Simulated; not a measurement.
# Where Mg_V puts its levels in the gap of LiMgVO4 (Cmcm), part 2 of 2

Aim: at which Fermi levels does Mg_V in LiMgVO4 (Cmcm) change its charge? The model is a cell of 56 host atoms with 1 V taken out and 1 Mg put in.

Place-levels on PBEsol runs: charge-transition levels and formation energies with image-charge correction and potential alignment at the atomic sites.

So far. Step 3 (place-levels, PBEsol): Under PBEsol the gap is 3.41 eV, (0/−1) 0.56, (−1/−2) 1.63, (−2/−3) 2.34 eV.

### 4. Effect of the sampling

The relaxations' own energies give the levels at their sampling, for comparison.

Input file levels.relax_mesh.yaml:

```yaml
host:
  run: host.relax.run
  levels_from: { run: edges.relax.run }
states: [qm3.relax.run, qm2_M1.relax.run, qm1.relax.run, q0_M1.relax.run, qm1_M2.relax.run]
chemical_potentials:
  V:
    energy: -2885.290595
    dataset: "<sha256 of the dataset>"
  Mg:
    energy: -1912.053531
    dataset: "<sha256 of the dataset>"
```

Command:

```console
$ dft place-levels levels.relax_mesh.yaml -- --threads 4 --pin off --max-ram 7536MiB
```

Numbers of over 12 decimals in the logs are rounded to 6 here.

The log of the run:

```text
(0/-1) 0.572 eV above the valence edge, 2.842 eV under the conduction edge
(-1/-2) 1.644 eV above the valence edge, 1.770 eV under the conduction edge
(-2/-3) 2.311 eV above the valence edge, 1.104 eV under the conduction edge
formation energy of charge 0: +8.586 eV with the Fermi level at the valence edge
formation energy of charge -1: +9.158 eV with the Fermi level at the valence edge
formation energy of charge -2: +10.803 eV with the Fermi level at the valence edge
formation energy of charge -3: +13.113 eV with the Fermi level at the valence edge
  edges by pbesol of host.levels_from (edges.relax.run), its mesh sampled to repeats of 30.74 Å (the valence edge +0.112 eV and the conduction edge -0.045 eV from those of the host's own run), gap 3.414 eV; the host is sampled to repeats of 8.38 Å
[... the lines on each state left out ...]
```

It took 0.19 s on 4 threads of Arm Neoverse V1, shared host.

Levels between neighbouring charges, in eV above the valence top:

|  | gap (eV) | (0/−1) | (−1/−2) | (−2/−3) |
| --- | --- | --- | --- | --- |
| one point at (¼, ¼, ¼) | 3.41 | 0.57 | 1.64 | 2.31 |
| a 2×2×2 shifted mesh | 3.41 | 0.56 | 1.63 | 2.34 |

Going from one point at (¼, ¼, ¼) to a 2×2×2 shifted mesh moves the levels that carry no band-filling term by up to 0.03 eV and formation energies against the elements by up to 0.02 eV.

### 5. Levels against the band edges, r2SCAN

r2SCAN on the same structure is run to see how far the result rests on the functional, though not on the errors that semilocal functionals share; the sampling changes too, to one point at (¼, ¼, ¼), so differences hold both changes.

Input file qm3.r2scan/input.yaml:

```yaml
crystal:
  checkpoint: "../qm3.relax.run"
  host: checkpoint
total_charge: -3
basis:
  ecutwfc: 500
  xc_grid: 2
hamiltonian:
  xc: r2scan
kpoints:
  mp_grid: { grid: [1, 1, 1], shift: [0.25, 0.25, 0.25] }
scf:
  occupations: { method: fermi_dirac, width: 0.01 }
  max_iter: 60
output:
  forces: true
  eigenvalues: true
  charged_corrections:
    epsilon: [3.63, 3.69, 3.6]
    static_epsilon: [12.15, 8.58, 7.38]
    defect_position: [0.697656, 0.552344, 0.447656]
  eigenstates: { localisation: true }
  populations: true
checkpoint:
  write: "../qm3.r2scan.run"
  compress: false
  write_wavefunctions: false
  write_every: 100000
```

Run time: 28 s. Hardware: 4 threads; peak memory 1.6 GiB; 1.8 min of CPU time.

Input file levels.r2scan.yaml:

```yaml
host:
  run: host.r2scan.run
  levels_from: { run: edges.r2scan.run }
states: [qm3.r2scan.run, qm2_M1.r2scan.run, qm1.r2scan.run, q0_M1.r2scan.run, qm1_M2.r2scan.run]
geometry_from:
  qm3.r2scan.run: qm3.relax.run
  qm2_M1.r2scan.run: qm2_M1.relax.run
  qm1.r2scan.run: qm1.relax.run
  q0_M1.r2scan.run: q0_M1.relax.run
  qm1_M2.r2scan.run: qm1_M2.relax.run
  host.r2scan.run: host.relax.run
chemical_potentials:
  V:
    energy: -2917.064977
    dataset: "<sha256 of the dataset>"
  Mg:
    energy: -1926.408907
    dataset: "<sha256 of the dataset>"
```

Command:

```console
$ dft place-levels levels.r2scan.yaml -- --threads 4 --pin off --max-ram 7536MiB
```

The log of the run:

```text
(0/-1) 0.861 eV above the valence edge, 2.921 eV under the conduction edge
(-1/-2) 2.315 eV above the valence edge, 1.466 eV under the conduction edge
(-2/-3) 2.587 eV above the valence edge, 1.194 eV under the conduction edge
formation energy of charge 0: +8.271 eV with the Fermi level at the valence edge
formation energy of charge -1: +9.131 eV with the Fermi level at the valence edge
formation energy of charge -2: +11.447 eV with the Fermi level at the valence edge
formation energy of charge -3: +14.034 eV with the Fermi level at the valence edge
  edges by r2scan of host.levels_from (edges.r2scan.run), its mesh sampled to repeats of 30.74 Å (the valence edge +0.112 eV and the conduction edge -0.043 eV from those of the host's own run), gap 3.782 eV; the host is sampled to repeats of 8.38 Å
[... the lines on each state left out ...]
```

Elapsed: 0.35 s, on 4 threads.

Under r2SCAN the gap is 3.78 eV, (0/−1) 0.86, (−1/−2) 2.32, (−2/−3) 2.59 eV.

### 6. What a wrong or other choice does

In this try the input is made faulty on purpose, to show what that does.

Another version of the file is tried.

levels.try0.yaml is levels.point.yaml with these lines changed:

```diff
-states: [qm3.point.run, qm2_M1.point.run, qm1.point.run, q0_M1.point.run, qm1_M2.point.run]
+states: [qm3.relax.run, qm2_M1.point.run, qm1.point.run, q0_M1.point.run, qm1_M2.point.run]
-  qm3.point.run: qm3.relax.run
```

Command:

```console
$ dft place-levels levels.try0.yaml -- --threads 4 --pin off --max-ram 7536MiB
```

The log of the run:

```text
Error: states: the states of charge -3 and -2 were not made alike: the mesh or its shifts (kpoints.further_shifts), scf.occupations
```

Run time: 0.53 s. Hardware: 4 threads of Arm Neoverse V1, shared host.

The change: a state from another k-mesh.

No levels were formed: the file was rejected.

### 7. Side by side

Levels between neighbouring charges, in eV above each run's own valence top:

|  | gap (eV) | (0/−1) | (−1/−2) | (−2/−3) | CPU time a state at this stage (restarts are quicker than cold starts) |
| --- | --- | --- | --- | --- | --- |
| PBEsol, 2×2×2 shifted mesh | 3.41 | 0.56 | 1.63 | 2.34 | 6.2 min |
| r2SCAN on PBEsol structures, (¼, ¼, ¼) | 3.78 | 0.86 | 2.32 | 2.59 | 5.3 min |

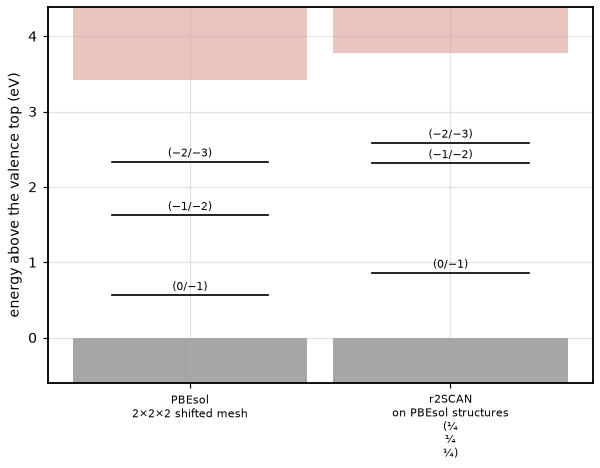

Levels between stable charges at each rung, each against its own band edges (shaded).

### 8. Summary of results

```json
{"gap of the host": "3.41 eV (PBEsol)", "level (0/minus 1)": "0.56 eV above the valence top", "level (minus 1/minus 2)": "1.63 eV above the valence top", "level (minus 2/minus 3)": "2.34 eV above the valence top", "lowest of the charges placed, just above the valence top (0.02 eV)": "0", "lowest of the charges placed, just below the conduction bottom (0.02 eV)": "−3", "lowest formation energy at mid-gap of the charges run, elemental references": "7.37 eV"}
```

**Reading.** Of the charges placed (−3, −2, −1 and 0), the lowest changes at 0.56 eV (0/−1), 1.63 eV (−1/−2) and 2.34 eV (−2/−3) above the valence top, in a gap of 3.41 eV. (−2/−3) lies nearer to a band edge than the share of the finite-size correction in it (1.25 eV), and that correction holds for a localised charge alone. Charges above 0 and below −3 were not placed, so these runs say nothing of levels that involve them. States placed: 0 at 1 μB; −1 at 2 μB and 0 μB; −2 at 1 μB; −3 at 0 μB. Other spin states or structures, where not listed, weren't placed. Corrections reach 2.6 eV, so the cell is small for these charges and their levels are rough. Going from one point at (¼, ¼, ¼) to a 2×2×2 shifted mesh moves the levels that carry no band-filling term by up to 0.03 eV and formation energies against the elements by up to 0.02 eV. The program doubts the alignment of potentials for at least one state, a sign that the cell is small. Limits: the images are only 8.4 Å apart; PBEsol makes the gap too small and tends to spread out bound carriers; where a gas molecule sets a chemical potential or the host's formation energy, its binding is uncorrected.

[Logs are printed without paths, hosts, clocks, repeated set-up lines and the standing remarks that a program may print on its own settings, such as how far it seeks lower states.]

[Hosts, paths, dates, database ids (printed as entryN), source tags and the programs' standing remarks are cut or masked in the printed files.]

[Where a table of states has a column of steps, it counts the stored structures, which are thinned; the runs took as many ionic steps or more.]

[A defect's name tells the site on which it was built; relaxed atoms can leave that site.]

[For some hosts the program warned that the k-mesh of the response run may be too coarse for force constants and the static dielectric constant; such warnings are not shown here.]
